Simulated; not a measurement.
# SiH₂Cl (doublet): PBE, r2SCAN, PBE0, B3LYP, r2SCANh over a scan of the distance Cl1–H2 along a hydrogen transfer, cc-pVTZ, part 2 of 3

Gaussian basis; cc-pVTZ, all electrons in the functionals.

## (13) PBE0, 1.339 Å

Contents of in.yaml:

```yaml
crystal:
  periodic: [false, false, false]
  atoms:
    - {symbol: Cl, position_ang: [-1.419347, 0.022748, 0.000000]}
    - {symbol: H, position_ang: [-0.080347, 0.022748, 0.000000]}
    - {symbol: Si, position_ang: [1.718653, 0.022748, 0.000000]}
    - {symbol: H, position_ang: [2.115087, -1.456765, 0.000000]}
basis:
  gaussian: {orbitals: cc-pVTZ}
magnetization: {spin_polarized: true, initial_magnetization: 1}
hamiltonian: {xc: {name: PBE0}}
output: {forces: true, orbitals: {seedname: orbitals}}
```

The run is started by

```bash
$ dft run in.yaml --threads 2 --pin off --events-out ev --progress --plain --max-ram 16896MiB --backend cuda --devices 0, --max-vram 18GiB
```

Output (excerpt; [...] marks lines left out):

```text
Functional definition: PBE0
  name "PBE0"
  cite "Adamo & Barone, J. Chem. Phys. 110, 6158 (1999) doi:10.1063/1.478522"
  cite "Perdew, Burke & Ernzerhof, Phys. Rev. Lett. 77, 3865 (1996) doi:10.1103/PhysRevLett.77.3865"
  parent pbe
[...]
703 factors; their error is unknown
[...]
mean field -20423.11449923 eV, -750.5356145624 hartree, gradient 7.3e-6 eV, S^2 0.758497; 2 other end points of the search recorded, 0 dependent functions left out
[...]
Total energy: -20423.11452270 eV, -750.5356154252 hartree
Atom 0 at    -1.419347     0.022748     0.000000 Å, force    -1.523772    -0.058747     0.000000 eV/Å
Atom 1 at    -0.080347     0.022748     0.000000 Å, force     0.240865     0.051989    -0.000000 eV/Å
Atom 2 at     1.718653     0.022748     0.000000 Å, force     1.353762    -0.028584     0.000000 eV/Å
Atom 3 at     2.115087    -1.456765     0.000000 Å, force    -0.070855     0.035342     0.000000 eV/Å
Dipole moment:     0.554067    -0.038836     0.000000 e Å
```

Run time: 3.9 s. Hardware: 1 × H100 (card shared with other runs) with 2 threads of AMD EPYC 7R13, shared host; peak host memory 0.82 GiB.

From the report: ⟨S²⟩ of the determinant 0.758 (pure doublet: 0.75).

From 1.279 Å: -0.048 eV.

## (14) PBE0, 1.458 Å

Contents of in.yaml:

```yaml
crystal:
  periodic: [false, false, false]
  atoms:
    - {symbol: Cl, position_ang: [-1.421177, 0.022748, 0.000000]}
    - {symbol: H, position_ang: [0.036823, 0.022748, 0.000000]}
    - {symbol: Si, position_ang: [1.716823, 0.022748, 0.000000]}
    - {symbol: H, position_ang: [2.113257, -1.456765, 0.000000]}
basis:
  gaussian: {orbitals: cc-pVTZ}
magnetization: {spin_polarized: true, initial_magnetization: 1}
hamiltonian: {xc: {name: PBE0}}
output: {forces: true, orbitals: {seedname: orbitals}}
```

The command is unchanged.

Output (excerpt; [...] marks lines left out):

```text
Functional definition: PBE0
  name "PBE0"
  cite "Adamo & Barone, J. Chem. Phys. 110, 6158 (1999) doi:10.1063/1.478522"
  cite "Perdew, Burke & Ernzerhof, Phys. Rev. Lett. 77, 3865 (1996) doi:10.1103/PhysRevLett.77.3865"
  parent pbe
[...]
703 factors; their error is unknown
[...]
mean field -20423.05806125 eV, -750.5335405051 hartree, gradient 1.2e-5 eV, S^2 0.759870; 3 other end points of the search recorded, 0 dependent functions left out
[...]
Total energy: -20423.05808455 eV, -750.5335413614 hartree
Atom 0 at    -1.421177     0.022748     0.000000 Å, force    -0.291703    -0.074688    -0.000000 eV/Å
Atom 1 at     0.036823     0.022748     0.000000 Å, force    -1.007945     0.040253     0.000000 eV/Å
Atom 2 at     1.716823     0.022748     0.000000 Å, force     1.427725    -0.022945    -0.000000 eV/Å
Atom 3 at     2.113257    -1.456765     0.000000 Å, force    -0.128078     0.057380     0.000000 eV/Å
Dipole moment:     0.692066    -0.044070     0.000000 e Å
```

Run time: 2.9 s. Hardware: 1 × H100 (card shared with other runs) with 2 threads of AMD EPYC 7R13, shared host; peak host memory 0.82 GiB.

From the report: ⟨S²⟩ of the determinant 0.760 (pure doublet: 0.75).

From 1.279 Å: +0.008 eV.

## (15) PBE0, 1.578 Å

Contents of in.yaml:

```yaml
crystal:
  periodic: [false, false, false]
  atoms:
    - {symbol: Cl, position_ang: [-1.423022, 0.022748, 0.000000]}
    - {symbol: H, position_ang: [0.154978, 0.022748, 0.000000]}
    - {symbol: Si, position_ang: [1.714978, 0.022748, 0.000000]}
    - {symbol: H, position_ang: [2.111412, -1.456765, 0.000000]}
basis:
  gaussian: {orbitals: cc-pVTZ}
magnetization: {spin_polarized: true, initial_magnetization: 1}
hamiltonian: {xc: {name: PBE0}}
output: {forces: true, orbitals: {seedname: orbitals}}
```

Same command.

Output (excerpt; [...] marks lines left out):

```text
Functional definition: PBE0
  name "PBE0"
  cite "Adamo & Barone, J. Chem. Phys. 110, 6158 (1999) doi:10.1063/1.478522"
  cite "Perdew, Burke & Ernzerhof, Phys. Rev. Lett. 77, 3865 (1996) doi:10.1103/PhysRevLett.77.3865"
  parent pbe
[...]
703 factors; their error is unknown
[...]
mean field -20422.89197499 eV, -750.5274369475 hartree, gradient 1.5e-5 eV, S^2 0.760809; 3 other end points of the search recorded, 0 dependent functions left out
[...]
Total energy: -20422.89199811 eV, -750.5274377971 hartree
Atom 0 at    -1.423022     0.022748     0.000000 Å, force     0.051381    -0.092457    -0.000000 eV/Å
Atom 1 at     0.154978     0.022748     0.000000 Å, force    -1.773899     0.024213     0.000000 eV/Å
Atom 2 at     1.714978     0.022748     0.000000 Å, force     1.914502    -0.011683    -0.000000 eV/Å
Atom 3 at     2.111412    -1.456765     0.000000 Å, force    -0.191985     0.079927    -0.000000 eV/Å
Dipole moment:     0.783702    -0.049383     0.000000 e Å
```

Run time: 1.5 s. Hardware: 1 × H100 (card shared with other runs) with 2 threads of AMD EPYC 7R13, shared host; peak host memory 0.82 GiB.

From the report: ⟨S²⟩ of the determinant 0.761 (pure doublet: 0.75).

From 1.279 Å: +0.174 eV.

The fields below are evaluated on a grid from the run's orbitals.

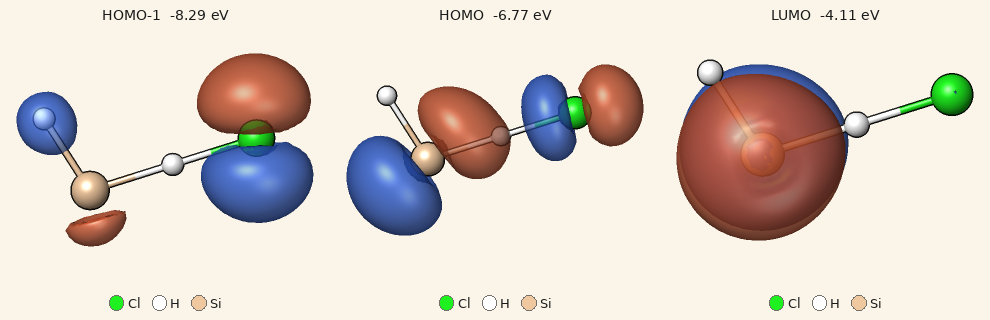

Frontier orbitals at PBE0/cc-pVTZ (alpha spin); each surface holds 70 % of the orbital's density, blue and red mark the sign.

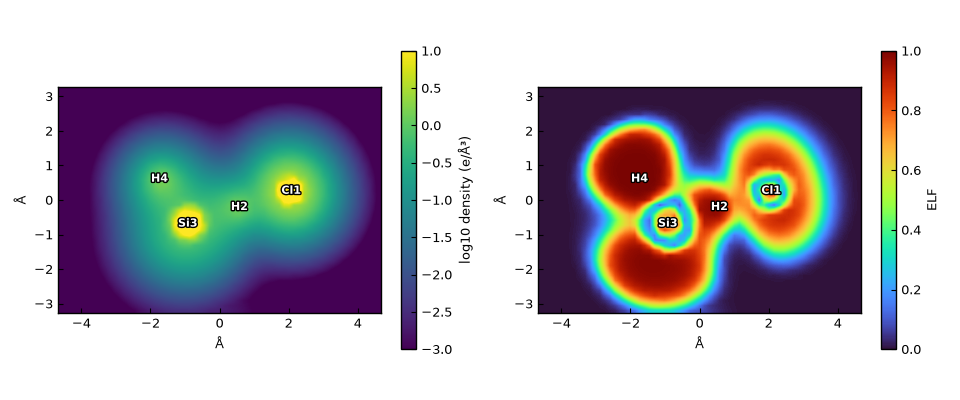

Density (left) and ELF (right) in a plane through or near 4 of the atoms.

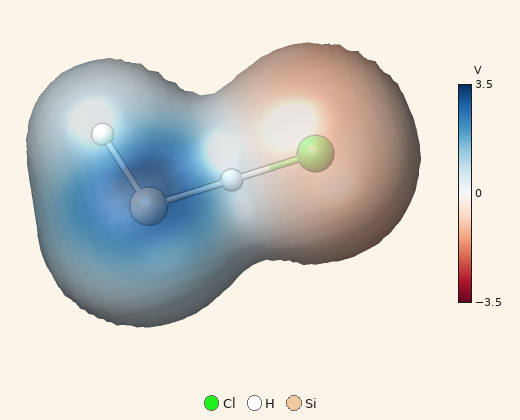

Electrostatic potential on the surface of density 0.002 e/bohr³; red is low, blue high. It runs from -1.09 V near Cl1 to 3.50 V near Si3.

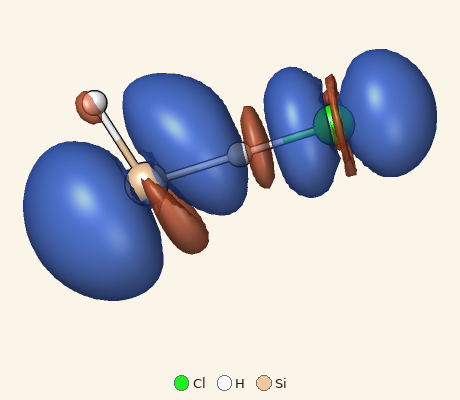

Spin density at ±0.01 e/Å³ (alpha excess blue, beta excess red).

## (16) PBE0, 1.698 Å

Contents of in.yaml:

```yaml
crystal:
  periodic: [false, false, false]
  atoms:
    - {symbol: Cl, position_ang: [-1.424867, 0.022748, 0.000000]}
    - {symbol: H, position_ang: [0.273133, 0.022748, 0.000000]}
    - {symbol: Si, position_ang: [1.713133, 0.022748, 0.000000]}
    - {symbol: H, position_ang: [2.109567, -1.456765, 0.000000]}
basis:
  gaussian: {orbitals: cc-pVTZ}
magnetization: {spin_polarized: true, initial_magnetization: 1}
hamiltonian: {xc: {name: PBE0}}
output: {forces: true, orbitals: {seedname: orbitals}}
```

Launched as before.

Output (excerpt; [...] marks lines left out):

```text
Functional definition: PBE0
  name "PBE0"
  cite "Adamo & Barone, J. Chem. Phys. 110, 6158 (1999) doi:10.1063/1.478522"
  cite "Perdew, Burke & Ernzerhof, Phys. Rev. Lett. 77, 3865 (1996) doi:10.1103/PhysRevLett.77.3865"
  parent pbe
[...]
703 factors; their error is unknown
[...]
mean field -20422.60880085 eV, -750.5170304898 hartree, gradient 1.4e-5 eV, S^2 0.760295; 1 other end points of the search recorded, 0 dependent functions left out
[...]
Total energy: -20422.60882384 eV, -750.5170313346 hartree
Atom 0 at    -1.424867     0.022748     0.000000 Å, force     0.077539    -0.109790    -0.000000 eV/Å
Atom 1 at     0.273133     0.022748     0.000000 Å, force    -3.120661     0.017647     0.000000 eV/Å
Atom 2 at     1.713133     0.022748     0.000000 Å, force     3.287265    -0.014056    -0.000000 eV/Å
Atom 3 at     2.109567    -1.456765     0.000000 Å, force    -0.244143     0.106199    -0.000000 eV/Å
Dipole moment:     0.814406    -0.052931    -0.000000 e Å
```

It took 1.7 s on 1 × H100 (card shared with other runs) with 2 threads of AMD EPYC 7R13, shared host; peak host memory 0.82 GiB.

From the report: ⟨S²⟩ of the determinant 0.760 (pure doublet: 0.75).

From 1.279 Å: +0.457 eV.

The fields below are evaluated on a grid from the run's orbitals.

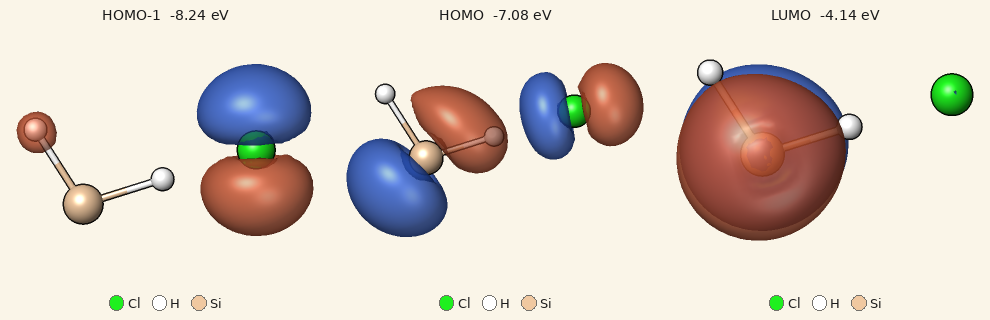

PBE0/cc-pVTZ orbitals (alpha spin) near the gap, drawn at the value that encloses 70 % of each; the two colours are the two signs.

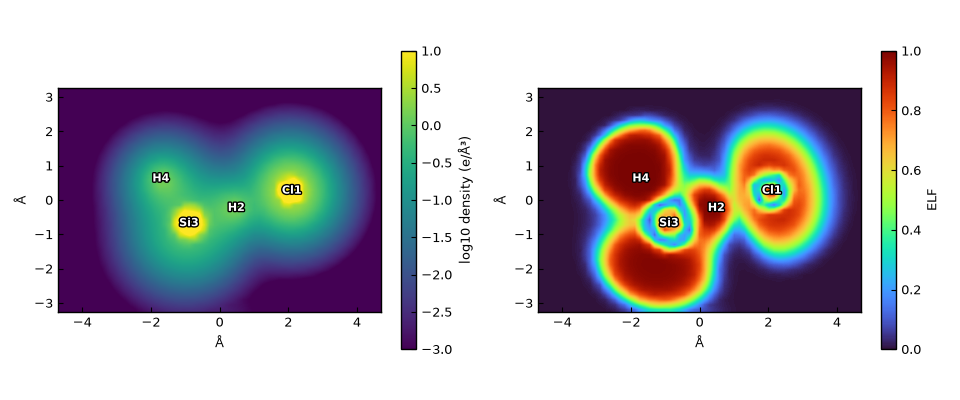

Density (left) and ELF (right) in a plane through or near 4 of the atoms.

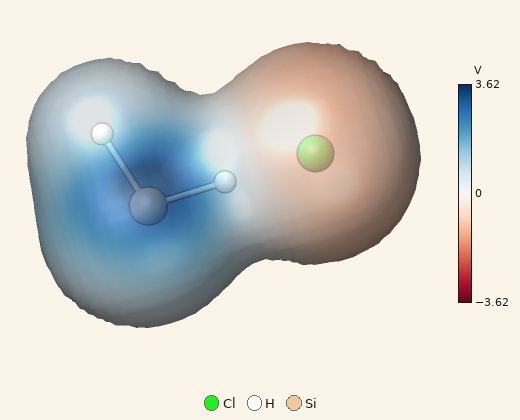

Electrostatic potential on the surface of density 0.002 e/bohr³; red is low, blue high. It runs from -1.13 V near Cl1 to 3.62 V near Si3.

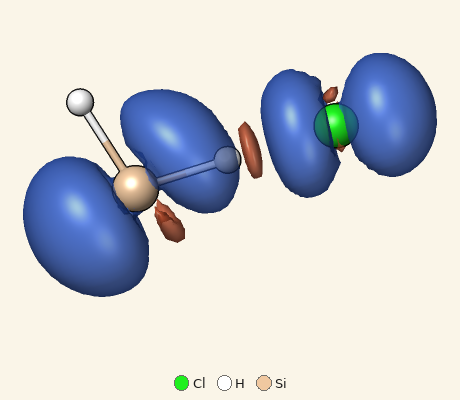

Spin density at ±0.02 e/Å³ (alpha excess blue, beta excess red).

## (17) B3LYP, 1.279 Å

Contents of in.yaml:

```yaml
crystal:
  periodic: [false, false, false]
  atoms:
    - {symbol: Cl, position_ang: [-1.418422, 0.022748, 0.000000]}
    - {symbol: H, position_ang: [-0.139622, 0.022748, 0.000000]}
    - {symbol: Si, position_ang: [1.719578, 0.022748, 0.000000]}
    - {symbol: H, position_ang: [2.116013, -1.456765, 0.000000]}
basis:
  gaussian: {orbitals: cc-pVTZ}
magnetization: {spin_polarized: true, initial_magnetization: 1}
hamiltonian: {xc: {name: B3LYP}}
```

Launched as before.

Output (excerpt; [...] marks lines left out):

```text
Functional definition: B3LYP
  name "B3LYP"
  cite "Stephens, Devlin, Chabalowski & Frisch, J. Phys. Chem. 98, 11623 (1994) doi:10.1021/j100096a001"
  cite "Becke, Phys. Rev. A 38, 3098 (1988) doi:10.1103/PhysRevA.38.3098"
  cite "Lee, Yang & Parr, Phys. Rev. B 37, 785 (1988) doi:10.1103/PhysRevB.37.785"
  cite "Vosko, Wilk & Nusair, Can. J. Phys. 58, 1200 (1980) doi:10.1139/p80-159"
[...]
692 factors; their error is unknown
[...]
mean field -20431.70017384 eV, -750.8511322848 hartree, gradient 6.5e-6 eV, S^2 0.755584; 5 other end points of the search recorded, 0 dependent functions left out
reference -20431.70038584 eV, -750.8511400758 hartree; 17, 16 occupied and 79, 80 virtual orbitals, 692 factors
Total energy: -20431.70038584 eV, -750.8511400758 hartree
```

It took 1.9 s on 1 × H100 (card shared with other runs) with 2 threads of AMD EPYC 7R13, shared host; peak host memory 0.81 GiB.

From the report: ⟨S²⟩ of the determinant 0.756 (pure doublet: 0.75).

## (18) B3LYP, 1.339 Å

Contents of in.yaml:

```yaml
crystal:
  periodic: [false, false, false]
  atoms:
    - {symbol: Cl, position_ang: [-1.419347, 0.022748, 0.000000]}
    - {symbol: H, position_ang: [-0.080347, 0.022748, 0.000000]}
    - {symbol: Si, position_ang: [1.718653, 0.022748, 0.000000]}
    - {symbol: H, position_ang: [2.115087, -1.456765, 0.000000]}
basis:
  gaussian: {orbitals: cc-pVTZ}
magnetization: {spin_polarized: true, initial_magnetization: 1}
hamiltonian: {xc: {name: B3LYP}}
```

The command is unchanged.

Output (excerpt; [...] marks lines left out):

```text
Functional definition: B3LYP
  name "B3LYP"
  cite "Stephens, Devlin, Chabalowski & Frisch, J. Phys. Chem. 98, 11623 (1994) doi:10.1021/j100096a001"
  cite "Becke, Phys. Rev. A 38, 3098 (1988) doi:10.1103/PhysRevA.38.3098"
  cite "Lee, Yang & Parr, Phys. Rev. B 37, 785 (1988) doi:10.1103/PhysRevB.37.785"
  cite "Vosko, Wilk & Nusair, Can. J. Phys. 58, 1200 (1980) doi:10.1139/p80-159"
[...]
692 factors; their error is unknown
[...]
mean field -20431.75606734 eV, -750.8531863331 hartree, gradient 7.6e-6 eV, S^2 0.755963; 5 other end points of the search recorded, 0 dependent functions left out
reference -20431.75627850 eV, -750.8531940932 hartree; 17, 16 occupied and 79, 80 virtual orbitals, 692 factors
Total energy: -20431.75627850 eV, -750.8531940932 hartree
```

Wall time 4.7 s (1 × H100 (card shared with other runs) with 2 threads of AMD EPYC 7R13, shared host); peak host memory 0.81 GiB.

From the report: ⟨S²⟩ of the determinant 0.756 (pure doublet: 0.75).

From 1.279 Å: -0.056 eV.

## (19) B3LYP, 1.458 Å

Contents of in.yaml:

```yaml
crystal:
  periodic: [false, false, false]
  atoms:
    - {symbol: Cl, position_ang: [-1.421177, 0.022748, 0.000000]}
    - {symbol: H, position_ang: [0.036823, 0.022748, 0.000000]}
    - {symbol: Si, position_ang: [1.716823, 0.022748, 0.000000]}
    - {symbol: H, position_ang: [2.113257, -1.456765, 0.000000]}
basis:
  gaussian: {orbitals: cc-pVTZ}
magnetization: {spin_polarized: true, initial_magnetization: 1}
hamiltonian: {xc: {name: B3LYP}}
```

Launched as before.

Output (excerpt; [...] marks lines left out):

```text
Functional definition: B3LYP
  name "B3LYP"
  cite "Stephens, Devlin, Chabalowski & Frisch, J. Phys. Chem. 98, 11623 (1994) doi:10.1021/j100096a001"
  cite "Becke, Phys. Rev. A 38, 3098 (1988) doi:10.1103/PhysRevA.38.3098"
  cite "Lee, Yang & Parr, Phys. Rev. B 37, 785 (1988) doi:10.1103/PhysRevB.37.785"
  cite "Vosko, Wilk & Nusair, Can. J. Phys. 58, 1200 (1980) doi:10.1139/p80-159"
[...]
692 factors; their error is unknown
[...]
mean field -20431.72673982 eV, -750.8521085668 hartree, gradient 5.7e-6 eV, S^2 0.756918; 2 other end points of the search recorded, 0 dependent functions left out
reference -20431.72694912 eV, -750.8521162581 hartree; 17, 16 occupied and 79, 80 virtual orbitals, 692 factors
Total energy: -20431.72694912 eV, -750.8521162581 hartree
```

Run time: 1.4 s. Hardware: 1 × H100 (card shared with other runs) with 2 threads of AMD EPYC 7R13, shared host; peak host memory 0.81 GiB.

From the report: ⟨S²⟩ of the determinant 0.757 (pure doublet: 0.75).

From 1.279 Å: -0.027 eV.

## (20) B3LYP, 1.578 Å

Contents of in.yaml:

```yaml
crystal:
  periodic: [false, false, false]
  atoms:
    - {symbol: Cl, position_ang: [-1.423022, 0.022748, 0.000000]}
    - {symbol: H, position_ang: [0.154978, 0.022748, 0.000000]}
    - {symbol: Si, position_ang: [1.714978, 0.022748, 0.000000]}
    - {symbol: H, position_ang: [2.111412, -1.456765, 0.000000]}
basis:
  gaussian: {orbitals: cc-pVTZ}
magnetization: {spin_polarized: true, initial_magnetization: 1}
hamiltonian: {xc: {name: B3LYP}}
```

Same command.

Output (excerpt; [...] marks lines left out):

```text
Functional definition: B3LYP
  name "B3LYP"
  cite "Stephens, Devlin, Chabalowski & Frisch, J. Phys. Chem. 98, 11623 (1994) doi:10.1021/j100096a001"
  cite "Becke, Phys. Rev. A 38, 3098 (1988) doi:10.1103/PhysRevA.38.3098"
  cite "Lee, Yang & Parr, Phys. Rev. B 37, 785 (1988) doi:10.1103/PhysRevB.37.785"
  cite "Vosko, Wilk & Nusair, Can. J. Phys. 58, 1200 (1980) doi:10.1139/p80-159"
[...]
692 factors; their error is unknown
[...]
mean field -20431.60204370 eV, -750.8475260689 hartree, gradient 2.5e-5 eV, S^2 0.757494; 2 other end points of the search recorded, 0 dependent functions left out
reference -20431.60225160 eV, -750.8475337090 hartree; 17, 16 occupied and 79, 80 virtual orbitals, 692 factors
Total energy: -20431.60225160 eV, -750.8475337090 hartree
```

Run time: 3.1 s. Hardware: 1 × H100 (card shared with other runs) with 2 threads of AMD EPYC 7R13, shared host; peak host memory 0.81 GiB.

From the report: ⟨S²⟩ of the determinant 0.757 (pure doublet: 0.75).

From 1.279 Å: +0.098 eV.

## (21) B3LYP, 1.698 Å

Contents of in.yaml:

```yaml
crystal:
  periodic: [false, false, false]
  atoms:
    - {symbol: Cl, position_ang: [-1.424867, 0.022748, 0.000000]}
    - {symbol: H, position_ang: [0.273133, 0.022748, 0.000000]}
    - {symbol: Si, position_ang: [1.713133, 0.022748, 0.000000]}
    - {symbol: H, position_ang: [2.109567, -1.456765, 0.000000]}
basis:
  gaussian: {orbitals: cc-pVTZ}
magnetization: {spin_polarized: true, initial_magnetization: 1}
hamiltonian: {xc: {name: B3LYP}}
```

Launched as before.

Output (excerpt; [...] marks lines left out):

```text
Functional definition: B3LYP
  name "B3LYP"
  cite "Stephens, Devlin, Chabalowski & Frisch, J. Phys. Chem. 98, 11623 (1994) doi:10.1021/j100096a001"
  cite "Becke, Phys. Rev. A 38, 3098 (1988) doi:10.1103/PhysRevA.38.3098"
  cite "Lee, Yang & Parr, Phys. Rev. B 37, 785 (1988) doi:10.1103/PhysRevB.37.785"
  cite "Vosko, Wilk & Nusair, Can. J. Phys. 58, 1200 (1980) doi:10.1139/p80-159"
[...]
692 factors; their error is unknown
[...]
mean field -20431.36735248 eV, -750.8389013253 hartree, gradient 2.1e-5 eV, S^2 0.757092; 1 other end points of the search recorded, 0 dependent functions left out
reference -20431.36755984 eV, -750.8389089456 hartree; 17, 16 occupied and 79, 80 virtual orbitals, 692 factors
Total energy: -20431.36755984 eV, -750.8389089456 hartree
```

It took 2 s on 1 × H100 (card shared with other runs) with 2 threads of AMD EPYC 7R13, shared host; peak host memory 0.81 GiB.

From the report: ⟨S²⟩ of the determinant 0.757 (pure doublet: 0.75).

From 1.279 Å: +0.333 eV.

## (22) r2SCANh, 1.279 Å

Contents of in.yaml:

```yaml
crystal:
  periodic: [false, false, false]
  atoms:
    - {symbol: Cl, position_ang: [-1.418422, 0.022748, 0.000000]}
    - {symbol: H, position_ang: [-0.139622, 0.022748, 0.000000]}
    - {symbol: Si, position_ang: [1.719578, 0.022748, 0.000000]}
    - {symbol: H, position_ang: [2.116013, -1.456765, 0.000000]}
basis:
  gaussian: {orbitals: cc-pVTZ}
magnetization: {spin_polarized: true, initial_magnetization: 1}
hamiltonian: {xc: {name: r2SCANh}}
```

The command is unchanged.

Output (excerpt; [...] marks lines left out):

```text
Functional definition: r2SCANh
  name "r2SCANh"
  cite "Bursch, Neugebauer, Ehlert & Grimme, J. Chem. Phys. 156, 134105 (2022) doi:10.1063/5.0086040"
  cite "Furness, Kaplan, Ning, Perdew & Sun, J. Phys. Chem. Lett. 11, 8208 (2020) doi:10.1021/acs.jpclett.0c02405"
  cite "Furness, Kaplan, Ning, Perdew & Sun, J. Phys. Chem. Lett. 11, 9248 (2020) doi:10.1021/acs.jpclett.0c03077"
  parent r2scan
[...]
668 factors; their error is unknown
[...]
mean field -20428.79689714 eV, -750.7444388340 hartree, gradient 8.6e-6 eV, S^2 0.761149; 5 other end points of the search recorded, 0 dependent functions left out
reference -20428.79690668 eV, -750.7444391844 hartree; 17, 16 occupied and 79, 80 virtual orbitals, 668 factors
Total energy: -20428.79690668 eV, -750.7444391844 hartree
```

Run time: 2.5 s. Hardware: 1 × H100 (card shared with other runs) with 2 threads of AMD EPYC 7R13, shared host; peak host memory 0.84 GiB.

From the report: ⟨S²⟩ of the determinant 0.761 (pure doublet: 0.75).

## (23) r2SCANh, 1.339 Å

Contents of in.yaml:

```yaml
crystal:
  periodic: [false, false, false]
  atoms:
    - {symbol: Cl, position_ang: [-1.419347, 0.022748, 0.000000]}
    - {symbol: H, position_ang: [-0.080347, 0.022748, 0.000000]}
    - {symbol: Si, position_ang: [1.718653, 0.022748, 0.000000]}
    - {symbol: H, position_ang: [2.115087, -1.456765, 0.000000]}
basis:
  gaussian: {orbitals: cc-pVTZ}
magnetization: {spin_polarized: true, initial_magnetization: 1}
hamiltonian: {xc: {name: r2SCANh}}
```

The command is unchanged.

Output (excerpt; [...] marks lines left out):

```text
Functional definition: r2SCANh
  name "r2SCANh"
  cite "Bursch, Neugebauer, Ehlert & Grimme, J. Chem. Phys. 156, 134105 (2022) doi:10.1063/5.0086040"
  cite "Furness, Kaplan, Ning, Perdew & Sun, J. Phys. Chem. Lett. 11, 8208 (2020) doi:10.1021/acs.jpclett.0c02405"
  cite "Furness, Kaplan, Ning, Perdew & Sun, J. Phys. Chem. Lett. 11, 9248 (2020) doi:10.1021/acs.jpclett.0c03077"
  parent r2scan
[...]
668 factors; their error is unknown
[...]
mean field -20428.84945432 eV, -750.7463702748 hartree, gradient 5.0e-6 eV, S^2 0.761312; 5 other end points of the search recorded, 0 dependent functions left out
reference -20428.84946386 eV, -750.7463706253 hartree; 17, 16 occupied and 79, 80 virtual orbitals, 668 factors
Total energy: -20428.84946386 eV, -750.7463706253 hartree
```

Wall time 6 s (1 × H100 (card shared with other runs) with 2 threads of AMD EPYC 7R13, shared host); peak host memory 0.83 GiB.

From the report: ⟨S²⟩ of the determinant 0.761 (pure doublet: 0.75).

From 1.279 Å: -0.053 eV.

(Part 2 of 3 ends here.)
